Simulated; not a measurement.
Geometry relaxation of C$_{12}$O (part 1 of 3)

System: C$_{12}$O (slab, 13 atoms in the cell).
Method: DFT PBE, scalar-relativistic, plane waves, PAW, PAW set soft_1, no spin polarisation.

The structure derives from a Materials Project entry. The input holds or restrains some coordinates. Figures and captions count atoms from 1; the log counts them from 0 in places.

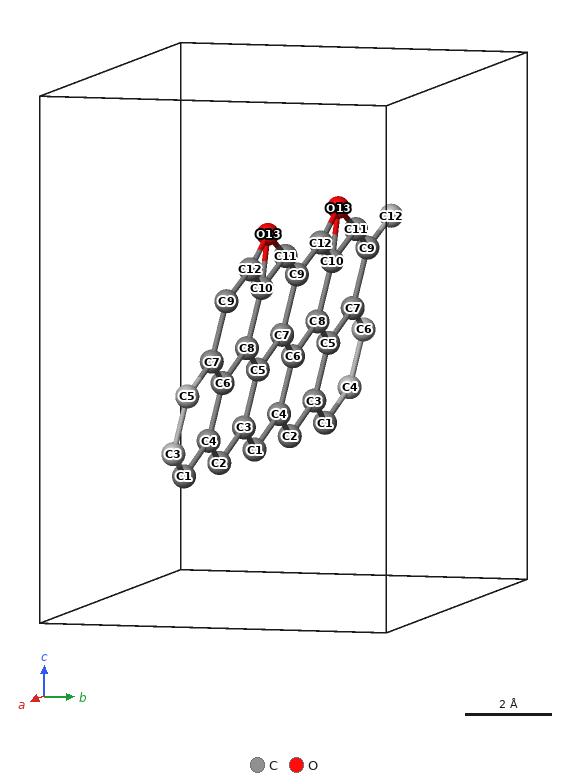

Figure 1. The structure as given in the input (ball-and-stick view of the 2 repeat of the cell, with the vacuum cut short, seen slightly off an axis; neighbours outside the cell are drawn fainter; atoms are numbered from 1 in the order of the input). Near neighbours in the crystal (not all of them lie inside the picture): C has 2 C at 1.42 Å; C has 3 C at 1.38 to 1.49 Å; C has 3 C at 1.38 to 1.49 Å and 1 O at 1.28 Å; C has 2 C at 1.38 Å and 1 O at 1.40 Å; O has 3 C at 1.28 to 1.40 Å.

## Input file
```yaml
crystal:
  lattice:
    - [4.9326910638, 0.0, 0.0]
    - [-1.2331727659, 8.7858796652, 0.0]
    - [0.0, 0.0, 20.2907138818]
  atoms:
    - { symbol: C, position: [0.0197005045, 0.0788020181, 0.197134513] }
    - { symbol: C, position: [0.5197005045, 0.0788020181, 0.197134513] }
    - { symbol: C, position: [0.2746256306, 0.0985025226, 0.2311704222] }
    - { symbol: C, position: [0.7746256306, 0.0985025226, 0.2311704222] }
    - { symbol: C, position: [0.2844758829, 0.1379035317, 0.2992422405] }
    - { symbol: C, position: [0.7844758829, 0.1379035317, 0.2992422405] }
    - { symbol: C, position: [0.0392966979, 0.1571967124, 0.3324023561] }
    - { symbol: C, position: [0.5392966979, 0.1571967124, 0.3324023561] }
    - { symbol: C, position: [0.0496769462, 0.1987212371, 0.4035397332] }
    - { symbol: C, position: [0.5496769462, 0.1987212371, 0.4035397332] }
    - { symbol: C, position: [0.3040736101, 0.2163107364, 0.4332382751] }
    - { symbol: C, position: [0.8040736101, 0.2163107364, 0.4332382751] }
    - { symbol: O, position: [0.5540736101, 0.2163107364, 0.4662474834] }
basis:
  ecutwfc: 420
kpoints:
  mp_grid: { grid: [6, 3, 1] }
hamiltonian:
  xc: pbe
  pseudopotentials: { kind: paw, paw: { folder: soft_1 } }
scf:
  occupations: { method: gaussian, width: 0.1 }
output:
  forces: true
  eigenvalues: true
relax:
  adjacent_minimum: "off"
  f_tol: 0.025
  max_steps: 16
  constraints:
    - { sites: [0, 1, 2, 3, 4, 5, 6, 7, 8, 9, 10, 11] }
    - { sites: [12], fix: xy }
efield:
  axis: 3
  dipole_correction: true
  ramp_width: 0.04
```

Launched with:
```bash
dft run input.yaml --threads 4 --pin off --max-ram 12288MiB --backend cpu --events-out ev --progress --plain --runs-dir out
```

## The program's output
```
Engine: dft, aarch64-unknown-linux-gnu
Pseudopotentials: kind: paw
Pseudopotential: C, paw, valence charge 4, recommended cutoff 420 eV (normal), [file]
Pseudopotential: O, paw, valence charge 6, recommended cutoff 420 eV (normal), [file]
Functional definition: PBE
  parameter kappa = 0.804
  parameter beta = 0.06672455060314922
  exchange = pbe_x(kappa = kappa, mu = beta*pi^2/3)
  correlation = pbe_c(beta = beta)
Crystal: 13 atoms, lattice volume = 879.360 Å³
Basis set: ecut = 420 eV, 17169 PW (Γ), exchange–correlation on 72×120×288 points (8 copies of the dense FFT grid, shifted against one another)
Bands: 40, of which v1, the nominal top of the filled ones, is band 27 counted from 1 (26 counted from 0)
Symmetry: 1 space group operations
Space group: P1 (ITA 1), of the structure as read, at distance tolerance 9.6e-5 Å
k-points: 10 of 18 (time reversal used)
Non-local potential: C, projectors of the file, l = 0: 2, l = 1: 2, l = 2: 1
Non-local potential: O, projectors of the file, l = 0: 2, l = 1: 2, l = 2: 1
PAW form: soft (Blöchl's): semilocal exchange-correlation on the pseudo side does not see the compensation charge
PAW one-centre angular grid: C, 110 points (default); XC on 64 Gauss nodes
PAW one-centre angular grid: O, 110 points (default); XC on 64 Gauss nodes
Initial density: superposition of atomic densities (neutral atoms: chi_scale 0, normalization atom)
Initial wavefunctions: pseudopotential atomic-orbital guess
Functional: x = pbe(κ = 0.804, μ = 0.2195149727645171), c = pbe(β = 0.06672455060314922)
SCF iter   1: F=—  HF=-3564.626333 eV  |F-HF|=—  |Δ(HF+E_count)|=         —  Δρ=4.79e-2  dr2=3.69e1  ethr=3.10e-3  p=-0.000 e·Å  D=-6.20e-8 V/Å  ΔV_dip=0.00 eV  dr2_dipole=5.60e0  V_vac-E_F(+/−)=8.06/8.06 eV  ⟨swp⟩=10.9  Hψ=2538  notcnv=0  defer=31
efield: sawtooth ramp at fractional position 0.8117 (placed from the atoms, in the widest stretch of the axis that holds none; the zero of the levels goes with the place), width 0.0400; the density the first Hamiltonian is built on has a dipole p = -0.000 e·Å; the dipole correction subtracts the counter field D = -6.20e-8 V/Å, which shifts the + side's vacuum level by +0.00 eV against the − side's; the planar-averaged density in the ramp window peaks in size at 3.3e-7 e/Å³
preconditioner: auto → LDOS  [insulator: Δε(μ)=0.205 eV  Ē_g=13.634 eV  σ=0.100 eV  W_gap=0.85  n_scr=84 (ndim 8)  ℏωp=8.9 eV  f_vac=0.776  D(μ)=1.85/eV (n_scr^D=2)  ε∞_Penn≈1.4  β→1.0]
SCF iter   2: F=—  HF=-3561.941251 eV  |F-HF|=—  |Δ(HF+E_count)|=    2.69e0  Δρ=4.40e-2  dr2=6.93e1  ethr=3.10e-3  p=0.960 e·Å  D=1.98e-1 V/Å  ΔV_dip=-4.01 eV  dr2_dipole=1.65e1  V_vac-E_F(+/−)=1.75/5.76 eV  ⟨swp⟩=8.3  Hψ=1449  notcnv=0  defer=57
SCF iter   3: F=—  HF=-3557.430284 eV  |F-HF|=—  |Δ(HF+E_count)|=    4.51e0  Δρ=1.61e-2  dr2=8.54e0  ethr=3.10e-3  p=0.349 e·Å  D=7.19e-2 V/Å  ΔV_dip=-1.46 eV  dr2_dipole=1.97e0  V_vac-E_F(+/−)=4.91/6.37 eV  ⟨swp⟩=5.0  Hψ=982  notcnv=0  defer=57
SCF iter   4: F=—  HF=-3557.085870 eV  |F-HF|=—  |Δ(HF+E_count)|=   3.44e-1  Δρ=8.31e-3  dr2=1.04e0  ethr=3.10e-3  p=0.478 e·Å  D=9.83e-2 V/Å  ΔV_dip=-1.99 eV  dr2_dipole=1.39e-1  V_vac-E_F(+/−)=4.36/6.35 eV  ⟨swp⟩=3.2  Hψ=611  notcnv=0  defer=64
SCF iter   5: F=—  HF=-3557.041786 eV  |F-HF|=—  |Δ(HF+E_count)|=   4.41e-2  Δρ=4.09e-3  dr2=2.96e-1  ethr=1.92e-3  p=0.507 e·Å  D=1.04e-1 V/Å  ΔV_dip=-2.12 eV  dr2_dipole=2.48e-2  V_vac-E_F(+/−)=4.17/6.29 eV  ⟨swp⟩=2.1  Hψ=395  notcnv=0  defer=64
SCF iter   6: F=—  HF=-3557.035075 eV  |F-HF|=—  |Δ(HF+E_count)|=   6.71e-3  Δρ=2.29e-3  dr2=6.39e-2  ethr=5.48e-4  p=0.505 e·Å  D=1.04e-1 V/Å  ΔV_dip=-2.11 eV  dr2_dipole=4.41e-5  V_vac-E_F(+/−)=4.12/6.22 eV  ⟨swp⟩=2.4  Hψ=523  notcnv=0  defer=64
SCF iter   7: F=—  HF=-3557.032160 eV  |F-HF|=—  |Δ(HF+E_count)|=   2.92e-3  Δρ=1.15e-3  dr2=3.28e-2  ethr=1.18e-4  p=0.504 e·Å  D=1.04e-1 V/Å  ΔV_dip=-2.10 eV  dr2_dipole=7.56e-3  V_vac-E_F(+/−)=4.09/6.20 eV  ⟨swp⟩=2.1  Hψ=562  notcnv=0  defer=64
SCF iter   8: F=—  HF=-3557.032435 eV  |F-HF|=—  |Δ(HF+E_count)|=   2.75e-4  Δρ=4.71e-4  dr2=3.83e-3  ethr=6.07e-5  p=0.499 e·Å  D=1.03e-1 V/Å  ΔV_dip=-2.08 eV  dr2_dipole=2.98e-4  V_vac-E_F(+/−)=4.08/6.17 eV  ⟨swp⟩=1.0  Hψ=379  notcnv=0  defer=64
SCF iter   9: F=—  HF=-3557.032819 eV  |F-HF|=—  |Δ(HF+E_count)|=   3.84e-4  Δρ=1.57e-4  dr2=5.31e-4  ethr=7.10e-6  p=0.497 e·Å  D=1.02e-1 V/Å  ΔV_dip=-2.07 eV  dr2_dipole=1.32e-4  V_vac-E_F(+/−)=4.08/6.15 eV  ⟨swp⟩=1.8  Hψ=389  notcnv=0  defer=65
SCF iter  10: F=—  HF=-3557.032886 eV  |F-HF|=—  |Δ(HF+E_count)|=   6.72e-5  Δρ=7.80e-5  dr2=1.31e-4  ethr=9.83e-7  p=0.495 e·Å  D=1.02e-1 V/Å  ΔV_dip=-2.07 eV  dr2_dipole=3.45e-5  V_vac-E_F(+/−)=4.08/6.15 eV  ⟨swp⟩=1.3  Hψ=361  notcnv=0  defer=64
SCF iter  11: F=-3557.032925 eV  HF=-3557.032909 eV  |F-HF|=1.64e-5  |Δ(HF+E_count)|=   2.26e-5  Δρ=3.40e-5  dr2=9.46e-6  ethr=2.89e-8  p=0.493 e·Å  D=1.02e-1 V/Å  ΔV_dip=-2.06 eV  dr2_dipole=7.31e-8  V_vac-E_F(+/−)=4.08/6.14 eV  ⟨swp⟩=27.2  Hψ=3635  notcnv=0
SCF 1 converged in 11 iterations: F = -3557.032925 eV  dr2 = 9.46e-6
  greatest PAW one-centre occupation: 0.869 electrons in one spin orbital (limit 2), on the O atom at site 12 (counted from 0), in its partial waves of l = 0
relax step   1: F+E_penalty+E_count = -3557.03292503 eV  Δ(F+E_penalty+E_count) = +0.000e0 eV  max|allowed force component| = 2.097e1 eV/Å  Δτ_max = 0.0000 Å  (11 SCF iters, dr2 threshold 1.56e-5 eV, accepted)
Initial density: handed on by an earlier stage of this run
Initial wavefunctions: those handed on with the density
SCF iter   1: F=—  HF=-3559.798716 eV  |F-HF|=—  |Δ(HF+E_count)|=         —  Δρ=1.15e-2  dr2=1.95e0  ethr=3.10e-3  p=0.493 e·Å  D=1.02e-1 V/Å  ΔV_dip=-2.06 eV  dr2_dipole=4.17e-1  V_vac-E_F(+/−)=4.12/6.18 eV  ⟨swp⟩=4.0  Hψ=1153  notcnv=0  defer=42
efield: sawtooth ramp at fractional position 0.8117 (handed on by an earlier solve), width 0.0400; the density the first Hamiltonian is built on has a dipole p = 0.493 e·Å; the dipole correction subtracts the counter field D = 1.02e-1 V/Å, which shifts the + side's vacuum level by -2.06 eV against the − side's; the planar-averaged density in the ramp window peaks in size at 3.9e-7 e/Å³
preconditioner: auto → LDOS  [metal: Δε(μ)=0.119 eV  Ē_g=12.172 eV  σ=0.100 eV  W_gap=0.46  n_scr=84 (ndim 8)  ℏωp=9.0 eV  f_vac=0.800  D(μ)=6.43/eV (n_scr^D=16)  β→1.0]
SCF iter   2: F=—  HF=-3560.190001 eV  |F-HF|=—  |Δ(HF+E_count)|=   3.91e-1  Δρ=1.74e-2  dr2=1.42e1  ethr=3.10e-3  p=0.176 e·Å  D=3.61e-2 V/Å  ΔV_dip=-0.73 eV  dr2_dipole=3.48e0  V_vac-E_F(+/−)=4.93/5.66 eV  ⟨swp⟩=2.3  Hψ=810  notcnv=0  defer=73  recentre
SCF iter   3: F=—  HF=-3559.646962 eV  |F-HF|=—  |Δ(HF+E_count)|=   5.43e-1  Δρ=7.90e-3  dr2=1.45e0  ethr=3.10e-3  p=0.435 e·Å  D=8.95e-2 V/Å  ΔV_dip=-1.82 eV  dr2_dipole=2.73e-1  V_vac-E_F(+/−)=4.34/6.15 eV  ⟨swp⟩=2.4  Hψ=594  notcnv=0  defer=73
SCF iter   4: F=—  HF=-3559.572356 eV  |F-HF|=—  |Δ(HF+E_count)|=   7.46e-2  Δρ=2.63e-3  dr2=1.90e-1  ethr=2.69e-3  p=0.381 e·Å  D=7.83e-2 V/Å  ΔV_dip=-1.59 eV  dr2_dipole=4.58e-2  V_vac-E_F(+/−)=4.55/6.14 eV  ⟨swp⟩=1.7  Hψ=479  notcnv=0  defer=66
SCF iter   5: F=—  HF=-3559.565963 eV  |F-HF|=—  |Δ(HF+E_count)|=   6.39e-3  Δρ=8.16e-4  dr2=8.61e-3  ethr=3.51e-4  p=0.357 e·Å  D=7.35e-2 V/Å  ΔV_dip=-1.49 eV  dr2_dipole=7.76e-4  V_vac-E_F(+/−)=4.63/6.12 eV  ⟨swp⟩=1.2  Hψ=337  notcnv=0  defer=67
SCF iter   6: F=—  HF=-3559.565585 eV  |F-HF|=—  |Δ(HF+E_count)|=   3.78e-4  Δρ=4.09e-4  dr2=2.10e-3  ethr=1.59e-5  p=0.355 e·Å  D=7.31e-2 V/Å  ΔV_dip=-1.48 eV  dr2_dipole=2.13e-6  V_vac-E_F(+/−)=4.64/6.12 eV  ⟨swp⟩=2.0  Hψ=496  notcnv=0  defer=67
SCF iter   7: F=—  HF=-3559.565626 eV  |F-HF|=—  |Δ(HF+E_count)|=   4.01e-5  Δρ=2.62e-4  dr2=9.14e-4  ethr=3.88e-6  p=0.356 e·Å  D=7.32e-2 V/Å  ΔV_dip=-1.48 eV  dr2_dipole=5.89e-5  V_vac-E_F(+/−)=4.64/6.12 eV  ⟨swp⟩=2.8  Hψ=559  notcnv=0  defer=67
SCF iter   8: F=—  HF=-3559.565634 eV  |F-HF|=—  |Δ(HF+E_count)|=   8.89e-6  Δρ=1.52e-4  dr2=3.95e-4  ethr=1.69e-6  p=0.355 e·Å  D=7.31e-2 V/Å  ΔV_dip=-1.48 eV  dr2_dipole=4.85e-5  V_vac-E_F(+/−)=4.64/6.12 eV  ⟨swp⟩=2.1  Hψ=517  notcnv=0  defer=67
SCF iter   9: F=-3559.565677 eV  HF=-3559.565643 eV  |F-HF|=3.36e-5  |Δ(HF+E_count)|=   8.59e-6  Δρ=4.57e-5  dr2=1.70e-5  ethr=1.85e-7  p=0.355 e·Å  D=7.30e-2 V/Å  ΔV_dip=-1.48 eV  dr2_dipole=7.99e-8  V_vac-E_F(+/−)=4.64/6.12 eV  ⟨swp⟩=18.1  Hψ=2544  notcnv=0
SCF 2 converged in 9 iterations: F = -3559.565677 eV  dr2 = 1.70e-5
  greatest PAW one-centre occupation: 0.868 electrons in one spin orbital (limit 2), on the O atom at site 12 (counted from 0), in its partial waves of l = 0
relax step   2: F+E_penalty+E_count = -3559.56567658 eV  Δ(F+E_penalty+E_count) = -2.533e0 eV  max|allowed force component| = 1.476e1 eV/Å  Δτ_max = 0.1446 Å  (9 SCF iters, dr2 threshold 1.00e-4 eV, accepted)
iter 1 solved again at ethr=3.00e-3 eV; its pass at ethr=3.10e-3 eV (dr2=1.62e0 eV) is discarded
```

Run time: the PBE relaxation behind this (13 atoms in its input) took 2 min of wall time on 4 threads of Arm Neoverse N1, with a peak memory of 1.3 GiB. The host was shared, and the program was a development build.
